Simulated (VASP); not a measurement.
# Counting the atoms in a cell of Se

Se in the cubic space group Im3̄m, a = 3.370 Å. This is the relaxed structure, by PBEsol in VASP.

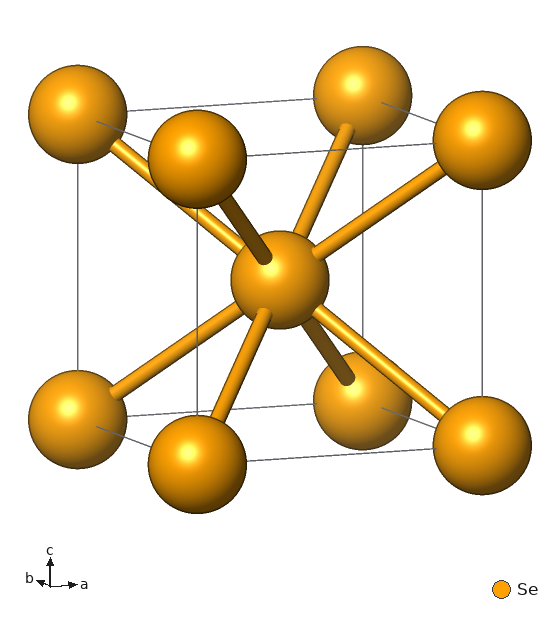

An atom on a face belongs half to this cell, one on an edge a quarter and one at a corner an eighth, since the neighbouring cells share it. That gives:

| element | place | drawn | share of each | atoms |
| --- | --- | --- | --- | --- |
| Se | at a corner | 8 | 1/8 | 1 |
| Se | inside | 1 | 1 | 1 |

So the cell holds 2 Se.

Its volume is 38.28 Å³ and the atoms in it weigh 157.94 u, so the density is 157.94 × 1.6605 / 38.28 = 6.85 g/cm³.

This is not the usual form of Se, which has the space group P3₁21.

The run (VASP, cell relaxation, PBEsol, Se, 1 atom, k-mesh 8×8×8, cutoff 360 eV) took 2.6 s on 2 MPI ranks of Intel Xeon 6975P-C (Granite Rapids), shared host.
